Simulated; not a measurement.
# What other settings do to the phonons of Be2C (Fm-3m)

Wanted: the effect of changed and faulty phonon settings on Be2C (Fm-3m).

Method: DFT LDA, scalar-relativistic, plane waves, PAW; PAW set soft_1.

The database entry behind the starting cell differs from later determinations by our own check (0.1 to 0.3 % short, probably kX units), so it need not match the best structure at ambient conditions.

## Step 1: The starting structure

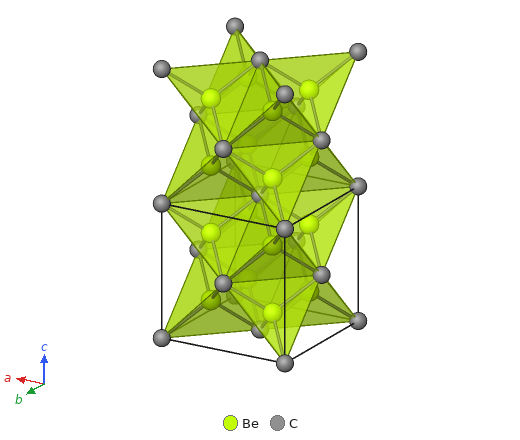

Start, viewed from a free direction; beryllium green, carbon grey. 1×1×2 cells are drawn. This picture shows the conventional cell, with its axes. Some periodic images of atoms are drawn too.

Structure file:

```cif
data_structure
_symmetry_space_group_name_H-M 'P 1'
_symmetry_Int_Tables_number 1
_cell_length_a 3.0177
_cell_length_b 3.0177
_cell_length_c 3.0177
_cell_angle_alpha 60.000
_cell_angle_beta 60.000
_cell_angle_gamma 60.000
_cell_volume 19.43
loop_
_atom_site_label
_atom_site_type_symbol
_atom_site_fract_x
_atom_site_fract_y
_atom_site_fract_z
_atom_site_occupancy
Be1 Be 0.25000 0.25000 0.25000 1
Be2 Be 0.75000 0.75000 0.75000 1
C3 C 0.00000 0.00000 0.00000 1
```

## Step 2: Linear response at the zone centre

The cell comes from relaxations at this level that are not shown. The zone centre comes first: it holds the modes that light can see, as far as symmetry allows. The response to a homogeneous field gives the Born charges and the dielectric tensor, and its change with displacement the Raman tensors.

Contents of input.yaml:

```yaml
crystal:
  lattice:
    - [0.0, 2.1338466419, 2.1338466419]
    - [2.1338466419, 0.0, 2.1338466419]
    - [2.1338466419, 2.1338466419, 0.0]
  atoms:
    - { symbol: Be, position: [0.25, 0.25, 0.25] }
    - { symbol: Be, position: [0.75, 0.75, 0.75] }
    - { symbol: C, position: [0.0, 0.0, 0.0] }
kpoints:
  mp_grid: { grid: [12, 12, 12] }
hamiltonian:
  xc: lda
  pseudopotentials: { kind: paw, paw: { folder: soft_1 }, xc_functional: pbe }
scf:
  occupations: { method: fixed }
output:
  eigenvalues: true
phonons:
  method: dfpt
  dielectric: true
  rigid_motions: translations
  raman: true
```

Launch:

```
$ dft run input.yaml --threads 4 --pin off --max-ram 10240MiB --backend cpu --events-out ev --progress --plain --runs-dir out
```

Numbers of over 12 decimals in the logs are rounded to 6 here.

The log of the run:

```text
Engine: dft, x86_64-unknown-linux-gnu
Pseudopotentials: kind: paw
Pseudopotential: Be, paw, valence charge 2, recommended cutoff 420 eV (normal), soft_1/Be.paw
Pseudopotential: C, paw, valence charge 4, recommended cutoff 420 eV (normal), soft_1/C.paw
Functional definition: SPW92
  exchange = slater_x
  correlation = pw_c
Crystal: 3 atoms, lattice volume = 19.432 Å³
Basis set: ecut = 420 eV, 339 PW (Γ), exchange–correlation on 48×48×48 points (8 copies of the dense FFT grid, shifted against one another)
Bands: 8, of which v1, the nominal top of the filled ones, is band 4 counted from 1 (3 counted from 0)
Symmetry: 48 space group operations
k-points: 280 of 1728 (irreducible under 4 space group operations, time reversal used)
Non-local potential: Be, projectors of the file, l = 0: 2, l = 1: 2, l = 2: 1
Non-local potential: C, projectors of the file, l = 0: 2, l = 1: 2, l = 2: 1
PAW form: soft (Blöchl's): semilocal exchange-correlation on the pseudo side does not see the compensation charge
PAW frozen core: Be, regenerated for the run's functional, and the local potential with it (the file was generated under x = pbe(κ = 0.804, μ = 0.219515), c = pbe(β = 0.066725))
PAW frozen core: C, regenerated for the run's functional, and the local potential with it (the file was generated under x = pbe(κ = 0.804, μ = 0.219515), c = pbe(β = 0.066725))
PAW one-centre angular grid: Be, 110 points (default); XC on 64 Gauss nodes
PAW one-centre angular grid: C, 110 points (default); XC on 64 Gauss nodes
Initial density: superposition of atomic densities (chi_scale 0.1, normalization cell, long waves kept (reshape's long-wave potential 0.00 eV rms))
Initial wavefunctions: pseudopotential atomic-orbital guess
Functional: x = slater, c = lda
SCF iter   1: F=—  HF=-421.127061 eV  |F-HF|=—  |Δ(HF+E_count)|=         —  Δρ=9.77e-2  dr2=2.42e0  ethr=3.10e-3  ⟨swp⟩=4.8  Hψ=14975  notcnv=0  defer=180
preconditioner: auto → none  [insulator: Δε(μ)=2.565 eV  Ē_g=14.707 eV  n_scr=0 (ndim 8)  ℏωp=23.8 eV  f_vac=0.000  ε∞_Penn≈3.6]
SCF iter   2: F=—  HF=-420.410549 eV  |F-HF|=—  |Δ(HF+E_count)|=   7.17e-1  Δρ=3.66e-2  dr2=1.86e-1  ethr=3.10e-3  ⟨swp⟩=2.0  Hψ=6541  notcnv=0  defer=122
SCF iter   3: F=—  HF=-420.365271 eV  |F-HF|=—  |Δ(HF+E_count)|=   4.53e-2  Δρ=1.29e-2  dr2=2.52e-2  ethr=2.32e-3  ⟨swp⟩=2.7  Hψ=3684  notcnv=0  defer=539
SCF iter   4: F=—  HF=-420.362092 eV  |F-HF|=—  |Δ(HF+E_count)|=   3.18e-3  Δρ=1.51e-3  dr2=3.78e-4  ethr=3.15e-4  ⟨swp⟩=2.0  Hψ=2627  notcnv=0  defer=519
SCF iter   5: F=—  HF=-420.362093 eV  |F-HF|=—  |Δ(HF+E_count)|=   8.09e-7  Δρ=1.30e-4  dr2=2.45e-6  ethr=4.72e-6  ⟨swp⟩=1.2  Hψ=2411  notcnv=0  defer=478
SCF iter   6: F=—  HF=-420.362094 eV  |F-HF|=—  |Δ(HF+E_count)|=   1.03e-6  Δρ=8.29e-6  dr2=6.50e-9  ethr=3.07e-8  ⟨swp⟩=2.1  Hψ=3179  notcnv=0
SCF iter   7: F=—  HF=-420.362094 eV  |F-HF|=—  |Δ(HF+E_count)|=   4.04e-8  Δρ=6.46e-7  dr2=3.76e-11  ethr=1.25e-12  ⟨swp⟩=4.9  Hψ=11438  notcnv=0
SCF iter   8: F=-420.362094 eV  HF=-420.362094 eV  |F-HF|=1.71e-13  |Δ(HF+E_count)|=  9.32e-12  Δρ=6.78e-8  dr2=2.44e-13  ethr=1.00e-12  ⟨swp⟩=3.5  Hψ=8727  notcnv=0
SCF 1 converged in 8 iterations: F = -420.362094 eV  dr2 = 2.44e-13
  greatest PAW one-centre occupation: 0.621 electrons in one spin orbital (limit 2), on the C atom at site 2 (counted from 0), in its partial waves of l = 0
NSCF: frozen V_eff on 1 k-points
DFPT response loops at Γ: preconditioner auto → none (the input reference at scf.mixing.eps_inf says where Resta's filter doesn't serve); β = 0.50; Broyden in place of MSR1
── the response to a field inside a basis, on 12×12×12 k-points: an SCF that follows is theirs, and a resumed run solves both again ──
Bands: 5, of which v1, the nominal top of the filled ones, is band 4 counted from 1 (3 counted from 0)
k-points: 182
Initial density: handed on by an earlier stage of this run
Initial wavefunctions: pseudopotential atomic-orbital guess (no wavefunctions were taken with the density)
Eigensolver: Dense (182 Hₖ)
SCF iter   1: F=—  HF=-420.363067 eV  |F-HF|=—  |Δ(HF+E_count)|=         —  Δρ=2.62e-4  dr2=1.77e-6  ethr=1.00e-1
preconditioner: auto → none  [insulator: Δε(μ)=1.388 eV  Ē_g=11.140 eV  n_scr=0 (ndim 8)  ℏωp=23.8 eV  f_vac=0.000  ε∞_Penn≈5.6]
SCF iter   2: F=—  HF=-420.363068 eV  |F-HF|=—  |Δ(HF+E_count)|=   9.78e-7  Δρ=1.31e-4  dr2=4.38e-7  ethr=2.21e-8
SCF iter   3: F=—  HF=-420.363068 eV  |F-HF|=—  |Δ(HF+E_count)|=   4.06e-7  Δρ=3.08e-5  dr2=1.00e-7  ethr=5.47e-9
SCF iter   4: F=—  HF=-420.363068 eV  |F-HF|=—  |Δ(HF+E_count)|=   1.77e-8  Δρ=1.69e-6  dr2=2.08e-10  ethr=1.26e-9
SCF iter   5: F=-420.363068 eV  HF=-420.363068 eV  |F-HF|=1.14e-13  |Δ(HF+E_count)|=  1.24e-11  Δρ=3.86e-8  dr2=1.23e-13  ethr=2.60e-12
SCF 1 converged in 5 iterations: F = -420.363068 eV  dr2 = 1.23e-13
DFPT response loops at Γ: mixed as the last ones told, above
DFPT response loops at Γ: mixed as the last ones told, above
SCF converged after 8 iterations
Free energy (F): -420.362094 eV
Harris-Foulkes:  -420.362094 eV  (|F-HF|=1.71e-13)
Internal energy: -420.362094 eV  (E = F + TS)
E sigma→0 (E₀):  -420.362094 eV
Fermi energy:    9.864819 eV
--- Per-component energies (eV) ---
  E_band       = 26.536008
  E_kinetic    = 136.262811
  E_local      = -80.095180  (includes V_loc(G=0)·N_el)
  E_nonlocal   = 31.990541
  E_hartree    = 26.550228
  E_xc         = -89.686978
  E_vxc        = -102.588498  (∫ρ·V_xc dr)
  E_paw        = -201.868708  (= ΣΔE_a)
  E_vpaw       = -12.134133  (= ΣTr[D̂ρ^β])
  E_aug_tail   = 0.000013  (compensation charges beyond the density's cutoff)
  E_ewald      = -243.638228
  E_core_change = 0.123407  (= ΣΔE_core)
  E_smearing   = -0.000000  (= −TS)
  E_closure    = 0.000000  (closes the sum)
  Σ components = -420.362094   (vs F -420.362094, Δ=0.00e0)
--- Band table (eV; the first three rows and the last of 280) ---
  k-point 0: bands = ["-5.3137", "9.8648", "9.8648", "9.8648", "13.9771", "13.9771", "13.9771", "17.1963"]
  k-point 1: bands = ["-5.2013", "8.8601", "9.6306", "9.6306", "14.3132", "14.3132", "14.6791", "17.4051"]
  k-point 2: bands = ["-4.8661", "6.9430", "9.1357", "9.1357", "14.9864", "14.9864", "15.6890", "17.9925"]
  k-point 279: bands = ["-1.2472", "3.3403", "3.8449", "3.8449", "15.6646", "18.3077", "19.7238", "19.7238"]
--- Phonons (Γ-DFPT): 2 representative perturbations + reference, on 280 of 1728 k-points (Σ response iterations 7) ---
  k mesh reduced under 4 symmetry operations, with k and −k counted as one. Each operation leaves every solved perturbation unchanged. A smaller set is not considered because the run solves the response to a homogeneous field
  ASR residual: 4.026e-5 → 0.000e0 eV/Å²; symmetrization residual: 1.146e-7 eV/Å²
  ASR residual per site (eV/Å²): 1.74e-7 1.74e-7 4.03e-5
  Γ frequencies (cm⁻¹): 0.00 0.00 0.00 674.95 674.95 674.95 722.30 722.30 722.30
  ε∞ (high-frequency dielectric tensor):
        6.837398     0.000000     0.000000
        0.000000     6.837398    -0.000000
        0.000000    -0.000000     6.837398
  ε⁰ (static dielectric tensor: ions relaxed, cell fixed):
       13.964768    -0.000000    -0.000000
       -0.000000    13.964768    -0.000000
       -0.000000    -0.000000    13.964768
  ε⁰ − ε∞ (ionic part):
        7.127370    -0.000000    -0.000000
       -0.000000     7.127370    -0.000000
       -0.000000    -0.000000     7.127370
  softest optical mode at Γ: 674.95 cm⁻¹; the repairs (sum rule, projections) moved no ω² at Γ by more than (0.97 cm⁻¹)²
  Born effective charges Z* (e; rows j = field, columns β = displacement):
    site 0:
         1.52004   -0.00000    0.00000
         0.00000    1.52004    0.00000
        -0.00000   -0.00000    1.52004
    site 1:
         1.52004   -0.00000   -0.00000
         0.00000    1.52004   -0.00000
         0.00000    0.00000    1.52004
    site 2:
        -3.04008    0.00000   -0.00000
        -0.00000   -3.04008   -0.00000
        -0.00000    0.00000   -3.04008
  Z* charge neutrality: 3.316e-4 e pre-enforcement
  solved inside a basis spanned on kpoints, on 12×12×12 k-points transformed towards the longest dipole: ε∞ is read to err by 1.9e-2, Z* by 1.0e-2 e (field_mesh: kpoints solves on kpoints); Z* is corrected for what the basis lacks
  Raman tensors (in the event stream and the table raman_tensors.tsv): an entry may err by 3.3e-4 Å², one of the second-order susceptibility by 8.0e-20 pm/V (basis, points and sum rule); their sum over the sites missed zero by 1.694e-16 Å² ahead of its enforcement
  optical modes at Γ without the LO–TO term, one row a degenerate level:
      ω (cm⁻¹)  modes    IR ((D/Å)²/amu)  static Raman (Å⁴/amu)  depolarisation
        674.95      3            88.7458                 0.0000               —
        722.30      3             0.0000                 1.7784           0.750
  optical modes at Γ + LO–TO along q̂ = [1.0000, 0.0000, 0.0000]:
      ω (cm⁻¹)  modes    IR ((D/Å)²/amu)  static Raman (Å⁴/amu)  depolarisation
        674.95      2            59.1639                 0.0000               —
        722.30      3             0.0000                 1.7784           0.750
        964.58      1            29.5819                 0.0000               —
  optical modes at Γ + LO–TO along q̂ = [0.0000, 1.0000, 0.0000]:
      ω (cm⁻¹)  modes    IR ((D/Å)²/amu)  static Raman (Å⁴/amu)  depolarisation
        674.95      2            59.1639                 0.0000               —
        722.30      3             0.0000                 1.7784           0.750
        964.58      1            29.5819                 0.0000               —
  optical modes at Γ + LO–TO along q̂ = [0.0000, 0.0000, 1.0000]:
      ω (cm⁻¹)  modes    IR ((D/Å)²/amu)  static Raman (Å⁴/amu)  depolarisation
        674.95      2            59.1639                 0.0000               —
        722.30      3             0.0000                 1.7784           0.750
        964.58      1            29.5819                 0.0000               —
```

The job ended after 22 s (4 threads of Intel Xeon Platinum 8488C (Sapphire Rapids), shared host; peak memory 0.83 GiB).

Reading the cycles: dr2 is the Hartree energy of the density residual (eV), the measure of convergence; HF is the Harris–Foulkes estimate of the energy, which meets the free energy F at convergence.

This step gave:

```
gap on the k-mesh                                       : 1.207 eV
volume per atom                                         : 6.477 Å³
sum-rule residual before enforcement                    : 4.03e-5 eV/Å²
miss of the charge sum rule                             : 3.32e-4 e
estimated error of the dielectric tensor                : 0.01883
estimated error of the Born charges                     : 0.01039 e
point group                                             : m-3m
highest optical mode at the zone centre (no LO-TO term) : 722.3 cm⁻¹
lowest optical zone-centre mode                         : 675.0 cm⁻¹
mean high-frequency dielectric constant                 : 6.837
largest Born charge (third of the trace)                : -3.040 e
mean static dielectric constant                         : 13.96
top of the zone-centre spectrum with the field          : 964.6 cm⁻¹
```

Without the LO-TO term. Patterns of degenerate modes are one choice out of their space. Modes at Γ, with each element's share of the kinetic energy:

```csv
mode,frequency (cm⁻¹),symmetry,Be %,C %
1,0.0,acoustic,60,40
2,0.0,acoustic,60,40
3,0.0,acoustic,60,40
4,675.0,T1u,40,60
5,675.0,T1u,40,60
6,675.0,T1u,40,60
7,722.3,T2g,100,0
8,722.3,T2g,100,0
9,722.3,T2g,100,0
```

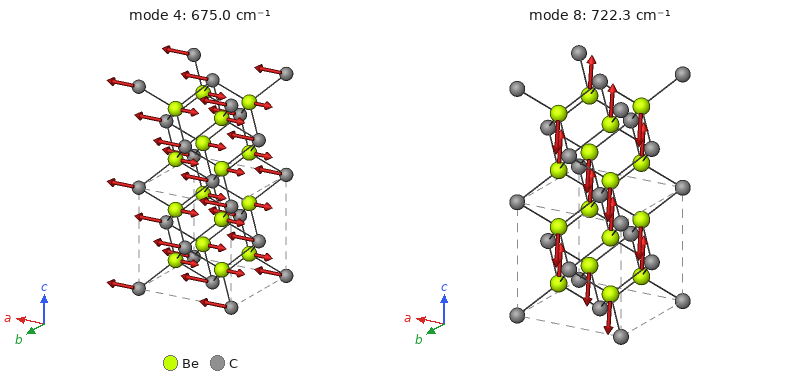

Displacement patterns of modes 4 and 8 at Γ; arrows are exaggerated. 1×1×2 conventional cells are drawn. Some periodic images of atoms are drawn too.

Before it was imposed, the acoustic sum rule was missed by 4.0e-5 eV/Å² and the charge sum rule by 3.3e-4 e. Small misses are needed for a sound result but don't prove that mesh and cutoff are converged. The lowest optical mode is real, 675 cm⁻¹.

## Step 3: Phonons on a q mesh

Stability and thermal properties need the whole zone. Linear response on a 4×4×4 q mesh gives force constants as far as a supercell of that size would, and the tensors from the zone-centre run are typed in so that the long-range dipole term is interpolated apart.

input.yaml, the sections that differ from step 2:

```yaml
phonons:
  method: dfpt
  qmesh: [4, 4, 4]
  temperatures: { t_max: 1000, t_step: 50 }
  qpath:
    path:
      - [[0.0, 0.0, 0.0], [0.5, 0.0, 0.5], [0.625, 0.25, 0.625]]
      - [[0.375, 0.375, 0.75], [0.0, 0.0, 0.0], [0.5, 0.5, 0.5], [0.5, 0.25, 0.75], [0.5, 0.0, 0.5]]
    npoints: 10
  non_analytic_term:
    high_frequency_dielectric_tensor: [[6.8374, 0.0, 0.0], [0.0, 6.8374, 0.0], [0.0, 0.0, 6.8374]]
    born_effective_charges:
      - { species: Be, tensor: [[1.52, 0.0, 0.0], [0.0, 1.52, 0.0], [0.0, 0.0, 1.52]] }
      - { species: Be, tensor: [[1.52, 0.0, 0.0], [0.0, 1.52, 0.0], [0.0, 0.0, 1.52]] }
      - { species: C, tensor: [[-3.0401, 0.0, 0.0], [0.0, -3.0401, 0.0], [0.0, 0.0, -3.0401]] }
    source: "zone-centre run at this cell"
# crystal, kpoints, hamiltonian, scf, output: as in step 2
```

The log of the run:

```text
Warning: phonons: the dynamical matrix that this run interpolates holds no multipole term above the dipole-dipole one, and a site of this crystal is no centre of inversion, so its interpolated transverse optical and acoustic branches and sound speeds can stay off near Gamma, and the density of states and the thermodynamics with them. What a run solves at a wave vector of phonons.qpoints, Gamma apart, where the deck admits one, is free of this, and under fd what a larger phonons.supercell samples
[...]
Crystal: 3 atoms, lattice volume = 19.432 Å³
Basis set: ecut = 420 eV, 339 PW (Γ), exchange–correlation on 48×48×48 points (8 copies of the dense FFT grid, shifted against one another)
Bands: 8, of which v1, the nominal top of the filled ones, is band 4 counted from 1 (3 counted from 0)
Symmetry: 48 space group operations
k-points: 72 of 1728
[...]
SCF iter   1: F=—  HF=-421.127049 eV  |F-HF|=—  |Δ(HF+E_count)|=         —  Δρ=9.77e-2  dr2=2.41e0  ethr=3.10e-3  ⟨swp⟩=4.8  Hψ=3836  notcnv=0  defer=50
[...]
SCF iter   8: F=-420.362094 eV  HF=-420.362094 eV  |F-HF|=1.14e-13  |Δ(HF+E_count)|=  4.95e-12  Δρ=7.30e-8  dr2=2.99e-13  ethr=1.00e-12  ⟨swp⟩=5.5  Hψ=2341  notcnv=0
SCF 1 converged in 8 iterations: F = -420.362094 eV  dr2 = 2.99e-13
[...]
NSCF: frozen V_eff on 72 k-points
[...]
DFPT response loops at q = (0, 0, 0) (fractional): preconditioner auto → none (the input reference at scf.mixing.eps_inf says where Resta's filter doesn't serve); β = 0.50; Broyden in place of MSR1
[...]
SCF converged after 8 iterations
Free energy (F): -420.362094 eV
[...]
Internal energy: -420.362094 eV  (E = F + TS)
E sigma→0 (E₀):  -420.362094 eV
Fermi energy:    9.864819 eV
[...]
--- Band table (eV; the first three rows and the last of 72) ---
[...]
--- Phonons (Γ-DFPT): 2 representative perturbations + reference (Σ response iterations 7) ---
  ASR residual: 4.342e-5 → 0.000e0 eV/Å²; symmetrization residual: 8.466e-8 eV/Å²
  ASR residual per site (eV/Å²): 2.62e-7 2.62e-7 4.34e-5
  Γ frequencies (cm⁻¹): 0.00 0.00 0.00 674.95 674.95 674.95 722.30 722.30 722.30
--- Phonons (arbitrary-q DFPT): 8 irreducible q on the 4×4×4 mesh ---
  q = [0.0000, 0.0000, 0.0000] (star 1, of the zone-centre solve; hermiticity 1.40e-8, symmetrization 2.94e-15): -0.00 0.00 0.00 674.95 674.95 674.95 722.30 722.30 722.30
  q = [0.0000, 0.0000, 0.2500] (star 8, 2 solved perturbations on 936 of 1728 k-point pairs; hermiticity 1.22e-8, symmetrization 9.72e-15): 304.62 304.62 449.14 671.93 671.93 694.09 694.09 722.18 946.76
[...]
q = [0.0000, 0.2500, 0.2500] (star 6, 4 solved perturbations in 1608 linear systems a pass and spin channel, the states on 510 of 1728 k-point pairs; hermiticity 9.94e-9, symmetrization 4.04e-15): 305.78 305.78 549.79 601.43 670.91 670.91 731.66 731.66 984.52
[...]
sum rule: each row above includes the acoustic sum rule's correction from the zone centre's row sums; it moved no ω² by more than (0.99 cm⁻¹)²
  mesh force constants: q→R imaginary residual 3.72e-18; ASR residual 4.342e-5 → 0.000e0 eV/Å²; symmetrization residual 1.776e-14 eV/Å²
  interpolated dispersion: 63 rows × 9 modes
  density of states and harmonic sums: on the 28×28×28 q-mesh, interpolated from the force constants of a 4×4×4 supercell (with the dipole–dipole term of supplied tensors)
  largest difference from the sums on the solved wave vectors: F 6.56e-3 eV, S 1.07e-5 and C_V 3.93e-6 eV/K
  zero-point energy: 0.357042 eV/cell   skipped modes (ω ≤ 0): 3   left out of the sums: 1.52e-5 of the cell's modes: C_V's classical limit lies that fraction below 3 k_B per atom; for a crystal, a wire or a layer, F and S can be off by more, and a phonons.interpolated_qmesh denser along its periods is the remedy for the sampling
```

The job ended after 43 s (4 threads; peak memory 1.1 GiB; 2.6 min of CPU time).

This step gave:

| Property | Result |
| --- | --- |
| sum-rule residual before enforcement | 4.34e-5 eV/Å² |
| lowest frequency on the path | 0 cm⁻¹ |
| highest frequency on the path or at a solved wavevector | 990.5 cm⁻¹ |
| mean frequency | 640 cm⁻¹ |
| Debye temperature (second moment) | 1228 K |
| logarithmic mean frequency | 615 cm⁻¹ |
| lowest mode on the q mesh (acoustic modes at Γ apart) | 304.6 cm⁻¹ |
| zero-point energy per atom | 119.0 meV |
| heat capacity at 300 K | 12.26 J/(mol atoms K) |
| vibrational entropy at 300 K | 6.049 J/(mol atoms K) |

Frequencies (cm⁻¹) solved at each irreducible wavevector; negative means imaginary. Frequencies by wavevector, by row:

```csv
q in reciprocal lattice units,star,mode 1,mode 2,mode 3,mode 4,mode 5,mode 6,mode 7,mode 8,mode 9
0 0 0,1,0,0,0,675,675,675,722.3,722.3,722.3
0 0 0.25,8,304.6,304.6,449.1,671.9,671.9,694.1,694.1,722.2,946.8
0 0 -0.5,4,431.8,431.8,627.4,627.4,652.8,701.6,701.6,817.5,821.5
0 0.25 0.25,6,305.8,305.8,549.8,601.4,670.9,670.9,731.7,731.7,984.5
0 0.25 -0.5,24,431.1,473.2,513.7,623.5,678.3,735.7,737,759.7,912.7
0 0.25 -0.25,12,394.6,490.7,563.7,614.8,634.4,717.6,718.7,764.3,903.7
0 -0.5 -0.5,3,427.4,427.4,446.7,627.5,627.5,756.7,756.7,803.2,978.1
0.25 -0.5 -0.25,6,411.9,467.7,601.6,601.6,675,751,751,831.8,845.9
```

Symmetry leaves 8 wavevectors to solve. The lowest mode among them, the acoustic zeros apart, lies at q = (0, 0, 0.25) and is real, 305 cm⁻¹.

[end of part 1 of 3]

[Logs are printed without paths, hosts, clocks, repeated set-up lines and the standing remarks that a program may print on its own settings, such as how far it seeks lower states.]

[Hosts, paths, dates, database ids (printed as entryN), source tags and the programs' standing remarks are cut or masked in the printed files.]
